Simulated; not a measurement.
**Single-point calculation of CH$_{5}$AlClN**

System: CH$_{5}$AlClN.
Method: RKS wB97M-V/def2-TZVPP.

The geometry comes from this level: PBE0-D4/def2-TZVP.

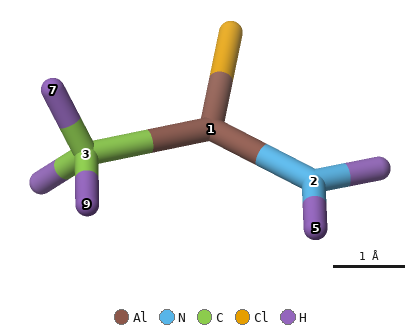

Fig. 1: The structure (stick view, seen at a tilt; atoms are numbered from 1 in the order of the input). Sticks mark near contacts. Bond lengths as drawn: Al–C 1.94 Å, Al–Cl 2.11 Å, Al–N 1.76 Å, C–H 1.09 Å and H–N 1.01 Å.

## Input file
```yaml
crystal:
  periodic: [false, false, false]
  atoms:
    - {symbol: Al, position_ang: [-0.004715, 0.707323, 0.095703]}
    - {symbol: N, position_ang: [1.709452, 0.539408, 0.457516]}
    - {symbol: C, position_ang: [-0.887953, -0.183970, -1.379234]}
    - {symbol: Cl, position_ang: [-1.090223, 1.969555, 1.387044]}
    - {symbol: H, position_ang: [2.356816, -0.027193, -0.065374]}
    - {symbol: H, position_ang: [2.178270, 0.998866, 1.221123]}
    - {symbol: H, position_ang: [-1.704888, -0.815687, -1.019280]}
    - {symbol: H, position_ang: [-1.330084, 0.544554, -2.064789]}
    - {symbol: H, position_ang: [-0.200840, -0.812273, -1.951036]}
basis:
  gaussian: {orbitals: def2-TZVPP}
hamiltonian: {xc: {name: wB97M-V}}
```

Run on 4 threads of Arm Neoverse V1, 23 GiB of memory available, shared host.

Command:
```bash
dft run in.yaml --threads 4 --pin off --events-out ev --progress --plain --max-ram 9574MiB
```

## What the program printed
```
Functional definition: wB97M-V
  name "wB97M-V"
  cite "Mardirossian & Head-Gordon, J. Chem. Phys. 144, 214110 (2016) doi:10.1063/1.4952647"
  cite "Becke, J. Chem. Phys. 107, 8554 (1997) doi:10.1063/1.475007"
  cite "Vydrov & Van Voorhis, J. Chem. Phys. 133, 244103 (2010) doi:10.1063/1.3521275"
  # Of w^i u^j: cxij and so on, Table III.
  parameter omega = 0.3/bohr
  parameter cx = 0.15
  parameter cx01 = 1.007
  parameter cx10 = 0.259
  parameter css00 = 0.443
  parameter css04 = -1.437
  parameter css10 = -4.535
  parameter css20 = -3.390
  parameter css43 = 4.278
  parameter cos00 = 1.000
  parameter cos10 = 1.358
  parameter cos20 = 2.924
  parameter cos21 = -8.812
  parameter cos60 = -1.390
  parameter cos61 = 9.142
  parameter b = 6.0
  parameter c = 0.01
  gx(w, u) = 1 - cx + cx01*u + cx10*w
  gss(w, u) = css00 + css04*u^4 + css10*w + css20*w^2 + css43*w^4*u^3
  gos(w, u) = cos00 + cos10*w + (cos20 + cos21*u)*w^2 + (cos60 + cos61*u)*w^6
  exchange = spin_sum(e_x_unif_sr(omega)*gx(b97_w, b97_u_x)) + cx*exact_x_sr(omega) + exact_x_lr(omega)
  correlation = spin_sum(e_c_pw_mod_same_spin*gss(b97_w, b97_u_same))
      + integral(e_c_pw_mod_opposite_spin*gos(b97_w_opposite, b97_u_opposite)) + vv10(b, c)
1212 factors; their error is unknown
276 factors; integrals over basis functions are off by at most 3.7e-5 eV
mean field evaluation 1: about -21723.3748 eV, gradient 6.3e1 eV
mean field evaluation 2: about -21724.4239 eV, gradient 5.7e1 eV
mean field evaluation 4: about -21731.0106 eV, gradient 2.1e0 eV
mean field evaluation 8: about -21731.0281 eV, gradient 1.4e-1 eV
mean field evaluation 16: about -21731.0445 eV, gradient 6.8e-5 eV
mean field -21731.04448351 eV, -798.6011549381 hartree, gradient 6.8e-5 eV, S^2 0.000000; 0 other end points of the search recorded, 0 dependent functions left out
reference -21731.04453304 eV, -798.6011567581 hartree; 24, 24 occupied and 192, 192 virtual orbitals, 1212 factors
Total energy: -21731.04453304 eV, -798.6011567581 hartree
```

## Results in brief

```csv
quantity,value
outcome,converged
total energy,−21731.0445 eV
SCF solution under orbital rotations,stable
wall time,6.5 s (CPU time 23 s)
peak memory,0.52 GiB
```
